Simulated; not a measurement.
# Band structure of CaS under strain

Oldhamite (CaS) in the cubic space group Fm3̄m, with a = 5.686 Å. Calculated with the PBE functional (a plane-wave cutoff of 420 eV and 8 × 8 × 8 k-points). Changes of the cell edges count from the unstrained cell. Each panel has its zero at its own valence-band top.

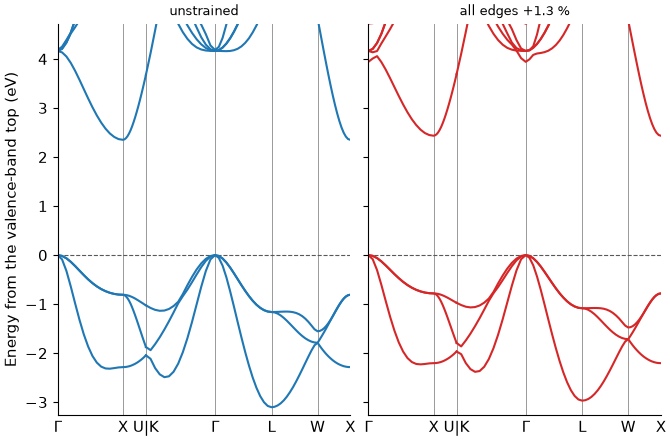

| cell | gap on the path (eV) | smallest vertical gap (eV) | valence top | conduction bottom |
| --- | --- | --- | --- | --- |
| unstrained | 2.35 | 3.16 | Γ | X |
| all edges +1.3 % | 2.44 | 3.22 | Γ | X |

The gap on this path is largest at all edges +1.3 %, 2.44 eV, and smallest in the unstrained cell, 2.35 eV. PBE as a rule gives too small a gap, so the measured one is probably larger.

What the underlying runs cost (SCF, bands and DOS, PBE, CaS, 2 atoms, k-mesh 8×8×8, cutoff 420 eV, dense mesh 14×14×14): 2 runs, 1.2 to 3 s each, on 4 threads of Intel Xeon Platinum 8375C at 2.90GHz (Ice Lake), shared host.
